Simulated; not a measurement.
Run report: Mg14FeSiO16, single-point calculation (part 1 of 3)

The run: single-point calculation of Mg14FeSiO16 (P4/mmm, 32 atoms in the cell). Method and program: DFT PBE, scalar-relativistic, plane waves, PAW, spin-polarised.

The structure derives from a Materials Project entry. It belongs to a series of runs on one base structure; here: the database's cell and atoms. Figures and captions count atoms from 1; the log counts them from 0 in places.

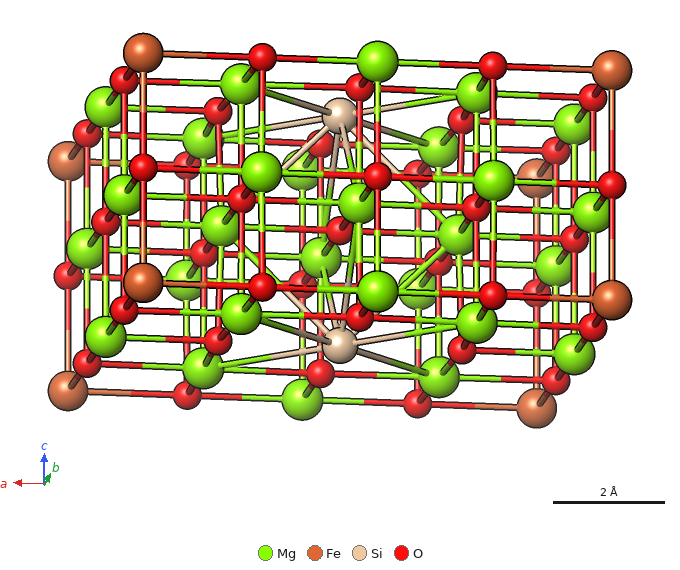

The structure as given in the input (ball-and-stick view of the cell of the calculation, seen at an oblique angle). An atom can appear more than once, as a periodic image.

### Input
```yaml
crystal:
  lattice:
    - [8.60990722, 0.0, 0.0]
    - [0.0, 8.60990722, 0.0]
    - [0.0, 0.0, 4.27978662]
  atoms:
    - { symbol: Mg, position: [0.0, 0.5, 0.0] }
    - { symbol: Mg, position: [0.5, 0.0, 0.0] }
    - { symbol: Mg, position: [0.0, 0.25210232, 0.5] }
    - { symbol: Mg, position: [0.0, 0.74789768, 0.5] }
    - { symbol: Mg, position: [0.5, 0.24723629, 0.5] }
    - { symbol: Mg, position: [0.5, 0.75276371, 0.5] }
    - { symbol: Mg, position: [0.25210232, 0.0, 0.5] }
    - { symbol: Mg, position: [0.24723629, 0.5, 0.5] }
    - { symbol: Mg, position: [0.74789768, 0.0, 0.5] }
    - { symbol: Mg, position: [0.75276371, 0.5, 0.5] }
    - { symbol: Mg, position: [0.24858774, 0.24858774, 0.0] }
    - { symbol: Mg, position: [0.24858774, 0.75141226, 0.0] }
    - { symbol: Mg, position: [0.75141226, 0.24858774, 0.0] }
    - { symbol: Mg, position: [0.75141226, 0.75141226, 0.0] }
    - { symbol: Fe, position: [0.0, 0.0, 0.0], spin: 3.56 }
    - { symbol: Si, position: [0.5, 0.5, 0.0] }
    - { symbol: O, position: [0.25423544, 0.0, 0.0] }
    - { symbol: O, position: [0.23951594, 0.5, 0.0] }
    - { symbol: O, position: [0.74576456, 0.0, 0.0] }
    - { symbol: O, position: [0.76048406, 0.5, 0.0] }
    - { symbol: O, position: [0.25001639, 0.25001639, 0.5] }
    - { symbol: O, position: [0.25001639, 0.74998361, 0.5] }
    - { symbol: O, position: [0.74998361, 0.25001639, 0.5] }
    - { symbol: O, position: [0.74998361, 0.74998361, 0.5] }
    - { symbol: O, position: [0.0, 0.0, 0.5], spin: 0.13 }
    - { symbol: O, position: [0.0, 0.5, 0.5] }
    - { symbol: O, position: [0.5, 0.0, 0.5] }
    - { symbol: O, position: [0.5, 0.5, 0.5] }
    - { symbol: O, position: [0.0, 0.25423544, 0.0] }
    - { symbol: O, position: [0.0, 0.74576456, 0.0] }
    - { symbol: O, position: [0.5, 0.23951594, 0.0] }
    - { symbol: O, position: [0.5, 0.76048406, 0.0] }
basis:
  ecutwfc: 420
kpoints:
  mp_grid: { grid: [4, 4, 8] }
hamiltonian:
  xc: pbe
scf:
  occupations: { method: gaussian, width: 0.1 }
output:
  forces: true
  stress: true
  eigenvalues: true
  populations: true
  write_density: true
  write_potential: true
  elf: true
  volumetric_format: npy
magnetization:
  spin_polarized: true
```

Run as:
```bash
dft run input.yaml --threads 4 --pin off --max-ram 7168MiB --backend cpu --events-out ev --progress --plain --runs-dir out
```

### Output
```
Engine: dft, aarch64-unknown-linux-gnu
Pseudopotentials: kind: paw
Pseudopotential: Mg, paw, valence charge 10, recommended cutoff 420 eV (normal), Mg.paw
Pseudopotential: Fe, paw, valence charge 16, recommended cutoff 420 eV (normal), Fe.paw
Pseudopotential: Si, paw, valence charge 4, recommended cutoff 420 eV (normal), Si.paw
Pseudopotential: O, paw, valence charge 6, recommended cutoff 420 eV (normal), O.paw
Functional definition: PBE
  parameter kappa = 0.804
  parameter beta = 0.06672455060314922
  exchange = pbe_x(kappa = kappa, mu = beta*pi^2/3)
  correlation = pbe_c(beta = beta)
Crystal: 32 atoms, lattice volume = 317.263 Å³
Basis set: ecut = 420 eV, 6191 PW (Γ), exchange–correlation on 120×120×60 points (8 copies of the dense FFT grid, shifted against one another)
Bands: 162, of which v1, the nominal top of the filled ones, is band 128 counted from 1 (127 counted from 0)
Symmetry: 16 space group operations
Space group: P4/mmm (ITA 123), of the structure as read, at distance tolerance 6.8e-5 Å
Magnetic group: BNS 123.339 (UNI 999), of the structure as read, at distance tolerance 6.8e-5 Å
k-points: 30 of 128
Non-local potential: Mg, projectors of the file, l = 0: 3, l = 1: 2, l = 2: 1
Non-local potential: Fe, projectors of the file, l = 0: 3, l = 1: 2, l = 2: 3, l = 3: 1
Non-local potential: Si, projectors of the file, l = 0: 2, l = 1: 2, l = 2: 2
Non-local potential: O, projectors of the file, l = 0: 2, l = 1: 2, l = 2: 1
PAW form: soft (Blöchl's): semilocal exchange-correlation on the pseudo side does not see the compensation charge
PAW one-centre angular grid: Mg, 110 points (default); XC on 64 Gauss nodes
PAW one-centre angular grid: Fe, 590 points (default); XC on 64 Gauss nodes
PAW one-centre angular grid: Si, 110 points (default); XC on 64 Gauss nodes
PAW one-centre angular grid: O, 110 points (default); XC on 64 Gauss nodes
Initial density: superposition of atomic densities (chi_scale 0.1, normalization cell, long waves kept (reshape's long-wave potential 0.33 eV rms))
Starting moments: Σ|m| = 3.69 μB on 2 of 32 sites
Initial wavefunctions: pseudopotential atomic-orbital guess
Functional: x = pbe(κ = 0.804, μ = 0.2195149727645171), c = pbe(β = 0.06672455060314922)
SCF iter   1: F=—  HF=-41165.676700 eV  |F-HF|=—  |Δ(HF+E_count)|=         —  Δρ=6.84e-2 (↑4.77e-2 ↓6.84e-2)  dr2=4.77e1  dr2_m=7.60e-1  M=2.751 μB ∫|m|=2.790 μB  β_m=0.30  ethr=3.10e-3  ⟨swp⟩=5.5  Hψ=34568  notcnv=0  defer=295
Mixer restart at iter 1: flushing history
preconditioner: auto → Resta (q_TF=auto, 2.632 Å⁻¹)  ε∞=3.9  [insulator: Δε(μ)=0.104 eV  Ē_g=14.361 eV  σ=0.100 eV  W_gap=0.52  n_scr=94 (ndim 8)  ℏωp=24.3 eV  f_vac=0.000  D(μ)=3.42/eV (n_scr^D=8)  ε∞_Penn≈3.9]
spin=Collinear: Resta preconditioning applied to the charge; magnetization (m = ρ↑ − ρ↓) channel mixes plain (no charge-response kernel on spin).
SCF iter   2: F=—  HF=-41164.574480 eV  |F-HF|=—  |Δ(HF+E_count)|=    1.10e0  Δρ=2.77e-2 (↑2.45e-2 ↓2.77e-2)  dr2=4.88e0  dr2_m=2.00e-1  M=3.811 μB ∫|m|=3.850 μB  β_m=0.32  ethr=3.10e-3  ⟨swp⟩=3.3  Hψ=19768  notcnv=0  defer=1649
preconditioner: auto → Kerker (q_TF=auto, 2.632 Å⁻¹)  [metal: Δε(μ)=0.001 eV  Ē_g=14.430 eV  σ=0.100 eV  W_gap=0.00  n_scr=94 (ndim 8)  ℏωp=24.3 eV  f_vac=0.000  D(μ)=7.52/eV (n_scr^D=50)]
spin=Collinear: Kerker preconditioning applied to the charge; magnetization (m = ρ↑ − ρ↓) channel mixes plain (no charge-response kernel on spin).
SCF iter   3: F=—  HF=-41164.595349 eV  |F-HF|=—  |Δ(HF+E_count)|=   2.09e-2  Δρ=1.87e-2 (↑1.84e-2 ↓1.87e-2)  dr2=2.95e0  dr2_m=8.74e-2  M=3.751 μB ∫|m|=3.787 μB  β_m=0.63  ethr=1.91e-3  ⟨swp⟩=2.1  Hψ=11868  notcnv=0  defer=1626
SCF iter   4: F=—  HF=-41165.590518 eV  |F-HF|=—  |Δ(HF+E_count)|=   9.95e-1  Δρ=6.21e-3 (↑4.14e-3 ↓6.21e-3)  dr2=3.22e-1  dr2_m=1.02e-2  M=3.884 μB ∫|m|=3.948 μB  β_m=0.75  ethr=1.15e-3  ⟨swp⟩=2.8  Hψ=18209  notcnv=0  defer=1625
SCF iter   5: F=—  HF=-41165.613750 eV  |F-HF|=—  |Δ(HF+E_count)|=   2.32e-2  Δρ=1.99e-3 (↑1.88e-3 ↓1.99e-3)  dr2=6.09e-2  dr2_m=5.31e-4  M=3.842 μB ∫|m|=3.919 μB  β_m=0.84  ethr=1.26e-4  ⟨swp⟩=2.0  Hψ=14220  notcnv=0  defer=1627
SCF iter   6: F=—  HF=-41165.622028 eV  |F-HF|=—  |Δ(HF+E_count)|=   8.28e-3  Δρ=1.82e-3 (↑1.48e-3 ↓1.82e-3)  dr2=3.20e-2  dr2_m=3.82e-4  M=3.826 μB ∫|m|=3.908 μB  β_m=0.77  ethr=2.38e-5  ⟨swp⟩=2.0  Hψ=18610  notcnv=0  defer=1623
SCF iter   7: F=—  HF=-41165.621027 eV  |F-HF|=—  |Δ(HF+E_count)|=   1.00e-3  Δρ=9.71e-4 (↑4.18e-4 ↓9.71e-4)  dr2=9.27e-3  dr2_m=3.71e-4  M=3.830 μB ∫|m|=3.915 μB  β_m=0.89  ethr=1.25e-5  ⟨swp⟩=2.0  Hψ=16876  notcnv=0  defer=1623
SCF iter   8: F=—  HF=-41165.620635 eV  |F-HF|=—  |Δ(HF+E_count)|=   3.91e-4  Δρ=5.93e-4 (↑1.63e-4 ↓5.93e-4)  dr2=1.42e-3  dr2_m=2.19e-4  M=3.850 μB ∫|m|=3.937 μB  β_m=0.94  ethr=3.62e-6  ⟨swp⟩=2.0  Hψ=17453  notcnv=0  defer=1623
SCF iter   9: F=—  HF=-41165.621089 eV  |F-HF|=—  |Δ(HF+E_count)|=   4.54e-4  Δρ=7.11e-4 (↑2.43e-4 ↓7.11e-4)  dr2=2.33e-3  dr2_m=2.46e-4  M=3.856 μB ∫|m|=3.943 μB  β_m=0.97  ethr=5.53e-7  ⟨swp⟩=2.0  Hψ=17478  notcnv=0  defer=1623
SCF iter  10: F=—  HF=-41165.622132 eV  |F-HF|=—  |Δ(HF+E_count)|=   1.04e-3  Δρ=9.54e-4 (↑3.28e-4 ↓9.54e-4)  dr2=5.06e-3  dr2_m=4.47e-4  M=3.836 μB ∫|m|=3.926 μB  β_m=0.78  ethr=5.53e-7  ⟨swp⟩=2.4  Hψ=17594  notcnv=0  defer=1623
SCF iter  11: F=—  HF=-41165.623019 eV  |F-HF|=—  |Δ(HF+E_count)|=   8.87e-4  Δρ=6.95e-4 (↑1.98e-4 ↓6.95e-4)  dr2=1.80e-3  dr2_m=2.83e-4  M=3.844 μB ∫|m|=3.935 μB  β_m=0.41  ethr=5.53e-7  ⟨swp⟩=2.0  Hψ=18499  notcnv=0  defer=1622
SCF iter  12: F=-41165.617408 eV  HF=-41165.617708 eV  |F-HF|=3.00e-4  |Δ(HF+E_count)|=   5.31e-3  Δρ=8.46e-4 (↑1.75e-4 ↓8.46e-4)  dr2=1.56e-3  dr2_m=5.18e-4  M=3.854 μB ∫|m|=3.947 μB  β_m=0.37  ethr=5.53e-7  ⟨swp⟩=2.0  Hψ=17462  notcnv=0  defer=1623
SCF iter  13: F=-41165.619616 eV  HF=-41165.619633 eV  |F-HF|=1.66e-5  |Δ(HF+E_count)|=   1.92e-3  Δρ=8.74e-4 (↑1.33e-4 ↓8.74e-4)  dr2=1.39e-3  dr2_m=5.93e-4  M=3.856 μB ∫|m|=3.952 μB  β_m=0.55  ethr=5.53e-7  ⟨swp⟩=2.0  Hψ=17478  notcnv=0  defer=1623
SCF iter  14: F=-41165.622420 eV  HF=-41165.622794 eV  |F-HF|=3.74e-4  |Δ(HF+E_count)|=   3.16e-3  Δρ=2.09e-4 (↑1.03e-4 ↓2.09e-4)  dr2=4.96e-4  dr2_m=2.93e-5  M=3.849 μB ∫|m|=3.954 μB  β_m=0.91  ethr=5.42e-7  ⟨swp⟩=2.5  Hψ=21590  notcnv=0  defer=1624
SCF iter  15: F=-41165.621502 eV  HF=-41165.621034 eV  |F-HF|=4.69e-4  |Δ(HF+E_count)|=   1.76e-3  Δρ=7.50e-4 (↑6.15e-5 ↓7.50e-4)  dr2=5.02e-4  dr2_m=4.30e-4  M=3.854 μB ∫|m|=3.955 μB  β_m=0.89  ethr=1.94e-7  ⟨swp⟩=2.5  Hψ=20883  notcnv=0  defer=1623  recentre
SCF iter  16: F=-41165.618187 eV  HF=-41165.616152 eV  |F-HF|=2.03e-3  |Δ(HF+E_count)|=   4.88e-3  Δρ=2.45e-3 (↑2.26e-4 ↓2.45e-3)  dr2=7.90e-3  dr2_m=4.40e-3  M=3.831 μB ∫|m|=3.945 μB  β_m=0.89  ethr=1.94e-7  ⟨swp⟩=3.0  Hψ=25131  notcnv=0  defer=1624  recentre
SCF iter  17: F=-41165.622579 eV  HF=-41165.622709 eV  |F-HF|=1.31e-4  |Δ(HF+E_count)|=   6.56e-3  Δρ=2.00e-4 (↑1.02e-4 ↓2.00e-4)  dr2=1.81e-4  dr2_m=1.92e-5  M=3.853 μB ∫|m|=3.959 μB  β_m=0.72  ethr=1.94e-7  ⟨swp⟩=3.0  Hψ=23937  notcnv=0  defer=1624
SCF iter  18: F=-41165.622628 eV  HF=-41165.622561 eV  |F-HF|=6.69e-5  |Δ(HF+E_count)|=   1.48e-4  Δρ=3.00e-4 (↑2.75e-5 ↓3.00e-4)  dr2=9.16e-5  dr2_m=6.83e-5  M=3.852 μB ∫|m|=3.958 μB  β_m=0.86  ethr=7.09e-8  ⟨swp⟩=2.0  Hψ=17796  notcnv=0  defer=1624
SCF iter  19: F=-41165.622709 eV  HF=-41165.622715 eV  |F-HF|=5.60e-6  |Δ(HF+E_count)|=   1.54e-4  Δρ=5.04e-5 (↑1.64e-5 ↓5.04e-5)  dr2=9.87e-6  dr2_m=1.47e-6  M=3.850 μB ∫|m|=3.959 μB  β_m=0.93  ethr=3.58e-8  ⟨swp⟩=2.0  Hψ=17453  notcnv=0  defer=1624
SCF iter  20: F=-41165.622671 eV  HF=-41165.622618 eV  |F-HF|=5.24e-5  |Δ(HF+E_count)|=   9.66e-5  Δρ=2.65e-4 (↑2.12e-5 ↓2.65e-4)  dr2=6.49e-5  dr2_m=5.29e-5  M=3.848 μB ∫|m|=3.959 μB  β_m=0.83  ethr=3.86e-9  ⟨swp⟩=2.5  Hψ=20868  notcnv=0  defer=1624  recentre
SCF iter  21: F=-41165.622704 eV  HF=-41165.622698 eV  |F-HF|=5.62e-6  |Δ(HF+E_count)|=   7.99e-5  Δρ=1.09e-4 (↑1.14e-5 ↓1.09e-4)  dr2=1.37e-5  dr2_m=8.72e-6  M=3.850 μB ∫|m|=3.960 μB  β_m=0.72  ethr=3.86e-9  ⟨swp⟩=3.0  Hψ=22793  notcnv=0  defer=1624
SCF iter  22: F=-41165.622715 eV  HF=-41165.622715 eV  |F-HF|=1.46e-7  |Δ(HF+E_count)|=   1.67e-5  Δρ=6.27e-6 (↑2.31e-6 ↓6.27e-6)  dr2=2.43e-7  dr2_m=2.08e-8  M=3.849 μB ∫|m|=3.959 μB  β_m=0.86  ethr=3.86e-9  ⟨swp⟩=2.1  Hψ=17453  notcnv=0  defer=1624
SCF iter  23: F=-41165.622715 eV  HF=-41165.622715 eV  |F-HF|=1.40e-7  |Δ(HF+E_count)|=   1.55e-8  Δρ=6.62e-6 (↑1.74e-6 ↓6.62e-6)  dr2=2.12e-7  dr2_m=2.65e-8  M=3.849 μB ∫|m|=3.959 μB  β_m=0.93  ethr=9.47e-11  ⟨swp⟩=2.0  Hψ=11910  notcnv=0  defer=1624
SCF iter  24: F=-41165.622715 eV  HF=-41165.622715 eV  |F-HF|=4.12e-8  |Δ(HF+E_count)|=   5.17e-9  Δρ=4.79e-6 (↑8.28e-7 ↓4.79e-6)  dr2=7.57e-8  dr2_m=1.51e-8  M=3.849 μB ∫|m|=3.959 μB  β_m=0.80  ethr=8.28e-11  ⟨swp⟩=1.5  Hψ=9868  notcnv=0  defer=1624
SCF iter  25: F=-41165.622715 eV  HF=-41165.622715 eV  |F-HF|=8.11e-9  |Δ(HF+E_count)|=   2.29e-8  Δρ=1.70e-6 (↑1.86e-7 ↓1.70e-6)  dr2=1.07e-8  dr2_m=2.02e-9  M=3.849 μB ∫|m|=3.960 μB  ethr=2.96e-11  ⟨swp⟩=13.2  Hψ=75289  notcnv=0
SCF 1 converged in 25 iterations: F = -41165.622715 eV  dr2 = 1.07e-8
  greatest PAW one-centre occupation: 1.005 electrons in one spin orbital (limit 2), on the Fe atom at site 14 (counted from 0), in its partial waves of l = 1
Symmetry: 4 space group operations
k-points: 54 of 128
Initial density: read from a saved state, or passed on in memory by an earlier SCF of this step, an earlier step, the calling program or the single point that the run made first
Starting moments: Σ|m| = 3.69 μB on 2 of 32 sites; this step starts from the density that it was given
Initial wavefunctions: those read from a saved state, or passed on in memory by an earlier step or the calling program
iter 1 solved again at ethr=4.18e-12 eV; its pass at ethr=3.91e-7 eV (dr2=1.07e-8 eV) is discarded
SCF iter   1: F=—  HF=-41165.622715 eV  |F-HF|=—  |Δ(HF+E_count)|=         —  Δρ=1.70e-6 (↑1.86e-7 ↓1.70e-6)  dr2=1.07e-8  dr2_m=2.02e-9  M=3.849 μB ∫|m|=3.960 μB  ethr=4.18e-12  ⟨swp⟩=1.0  Hψ=66767  notcnv=0
preconditioner: auto → Kerker (q_TF=auto, 2.632 Å⁻¹)  [metal: Δε(μ)=0.015 eV  Ē_g=14.534 eV  σ=0.100 eV  W_gap=0.09  n_scr=94 (ndim 8)  ℏωp=24.3 eV  f_vac=0.000  D(μ)=4.04/eV (n_scr^D=14)]
spin=Collinear: Kerker preconditioning applied to the charge; magnetization (m = ρ↑ − ρ↓) channel mixes plain (no charge-response kernel on spin).
SCF iter   2: F=—  HF=-41165.622715 eV  |F-HF|=—  |Δ(HF+E_count)|=   1.73e-7  Δρ=2.22e-5 (↑6.39e-6 ↓2.22e-5)  dr2=4.01e-6  dr2_m=2.93e-7  M=3.850 μB ∫|m|=3.960 μB  β_m=0.30  ethr=4.18e-12  ⟨swp⟩=4.2  Hψ=42585  notcnv=0
SCF iter   3: F=—  HF=-41165.622715 eV  |F-HF|=—  |Δ(HF+E_count)|=   5.44e-8  Δρ=1.81e-5 (↑5.73e-6 ↓1.81e-5)  dr2=1.68e-6  dr2_m=1.57e-7  M=3.849 μB ∫|m|=3.959 μB  β_m=0.23  ethr=4.18e-12  ⟨swp⟩=3.0  Hψ=47815  notcnv=0
SCF iter   4: F=—  HF=-41165.622715 eV  |F-HF|=—  |Δ(HF+E_count)|=   1.05e-7  Δρ=1.10e-6 (↑1.07e-6 ↓1.10e-6)  dr2=1.03e-7  dr2_m=1.01e-9  M=3.849 μB ∫|m|=3.960 μB  β_m=0.33  ethr=4.18e-12  ⟨swp⟩=2.9  Hψ=28952  notcnv=0
SCF iter   5: F=-41165.622715 eV  HF=-41165.622715 eV  |F-HF|=1.47e-8  |Δ(HF+E_count)|=   8.99e-9  Δρ=1.38e-6 (↑5.62e-7 ↓1.38e-6)  dr2=1.76e-8  dr2_m=1.91e-9  M=3.849 μB ∫|m|=3.960 μB  ethr=4.18e-12  ⟨swp⟩=1.0  Hψ=46418  notcnv=0
SCF 2 converged in 5 iterations: F = -41165.622715 eV  dr2 = 1.76e-8
at 3 of the mixer's solves, the last at iteration 13, it left a direction of its history that read negative out of its fit and stepped the other way along it
SCF converged after 25 iterations
Magnetization: 3.8493 μB (129.9246 up, 126.0754 down)
Absolute magnetization: 3.9595 μB (∫|ρ↑−ρ↓|, with the PAW one-centre terms)
Spin contamination: 0.0565 ħ² per cell (⟨S²⟩ above its minimum at these occupations)
Per-site moments (μB) at R_I (Å): [(0.0029328114411702327, 0.8506616337083233), (0.002932811441169609, 0.8506616337083233), (-0.0004938333413908606, 0.8804301102519656), (-0.0004938333413908184, 0.8804301102519656), (1.7585899210502735e-6, 0.8780811263057683), (1.758589921048373e-6, 0.8780811263057685), (-0.000493833341391132, 0.8804301102519656), (1.75858992074955e-6, 0.8780811263057683), (-0.0004938333413911062, 0.8804301102519656), (1.7585899207538338e-6, 0.8780811263057685), (-0.0001031936424900418, 0.8827351561345642), (-0.00010319364248935761, 0.8827351561345642), (-0.00010319364248942081, 0.8827351561345642), (-0.00010319364249009722, 0.8827351561345642), (3.2612551000009806, 0.8827059903750001), (-0.0054477984823852995, 0.8827059903750001), (0.05046821039066638, 0.872854149570201), (0.0004269736977619624, 0.8506616337083234), (0.050468210390666526, 0.872854149570201), (0.00042697369776195925, 0.8506616337083233), (-1.0239478973921221e-5, 0.8827351561345642), (-1.0239478973935961e-5, 0.8827351561345642), (-1.0239478973946903e-5, 0.8827351561345642), (-1.0239478973916046e-5, 0.8827351561345642), (0.10516892511655777, 0.8827059903750001), (0.0027914448145071194, 0.8780811263057683), (0.002791444814506911, 0.8780811263057683), (-0.00869336659933049, 0.8827059903750001), (0.05046821039066661, 0.872854149570201), (0.05046821039066699, 0.872854149570201), (0.0004269736977622037, 0.8506616337083234), (0.0004269736977622886, 0.8506616337083233)]
Free energy (F): -41165.622715 eV
Harris-Foulkes:  -41165.622715 eV  (|F-HF|=8.11e-9)
Internal energy: -41165.602527 eV  (E = F + TS)
E sigma→0 (E₀):  -41165.612621 eV
Entropy (-TS):   -0.020188 eV (-0.631 meV/atom)
Fermi energy:    11.512515 eV
--- Per-component energies (eV) ---
  E_band       = -4508.411468
  E_kinetic    = 4294.227086
  E_local      = -26900.781843  (includes V_loc(G=0)·N_el)
  E_nonlocal   = 2354.255292
  E_hartree    = 9634.644395
  E_xc         = -1785.915894
  E_vxc        = -2263.733175  (∫ρ·V_xc dr)
  E_paw        = -8502.017643  (= ΣΔE_a)
  E_vpaw       = -1261.703003  (= ΣTr[D̂ρ^β])
  E_aug_tail   = 0.040130  (compensation charges beyond the density's cutoff)
  E_ewald      = -20260.054049
  E_smearing   = -0.020188  (= −TS)
  E_closure    = -0.000000  (closes the sum)
  Σ components = -41165.622715   (vs F -41165.622715, Δ=0.00e0)
```

Run time: a run of the PBE single point behind this (32 atoms in its input) took 9.5 min of wall time on 4 threads of Arm Neoverse N1, with a peak memory of 3.6 GiB. The host was shared, and the program was a development build.
